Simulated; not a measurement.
# Relaxation around a Na interstitial in BaO

A Na interstitial in BaO, a crystal with space group Fm3̄m: neutral, in a supercell of 55 atoms whose total spin moment was set to 1 μB. The atoms were relaxed with r²SCAN.

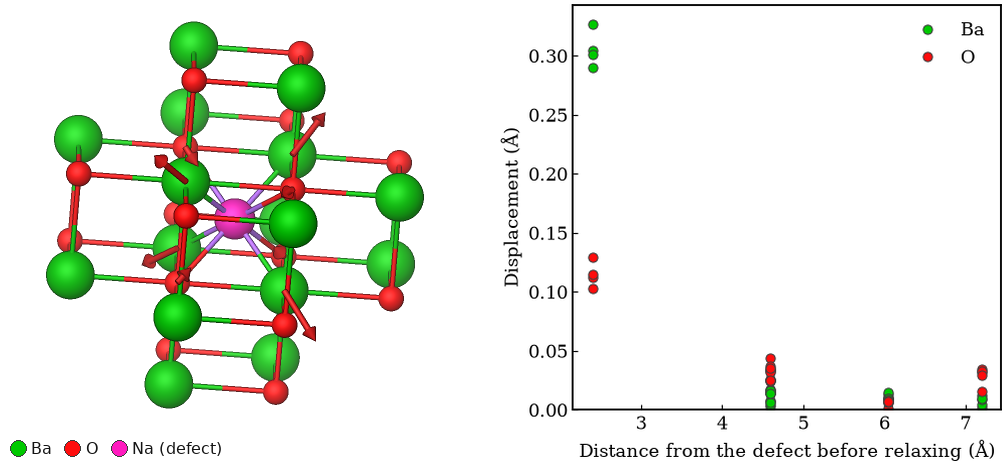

Left: the surroundings of the defect before relaxing, with arrows 5 times as long as the displacements. Right: how far each other atom moves.

The nearest neighbours of the Na atom are four O and four Ba. Some of them move toward it and others away: O from 2.40 Å to 2.28–2.30 Å; Ba from 2.40 Å to 2.70–2.71 Å. The largest displacement of another atom is 0.33 Å; beyond 5.9 Å, half the shortest distance between a defect and its periodic image, no atom moves by more than 0.04 Å.

Run time: 9.7 min on 4 threads of Arm Neoverse V2, shared host (relaxation of atoms, r2SCAN, spin-polarised, Ba27NaO27, 55 atoms, k-mesh 1×1×1, cutoff 500 eV).
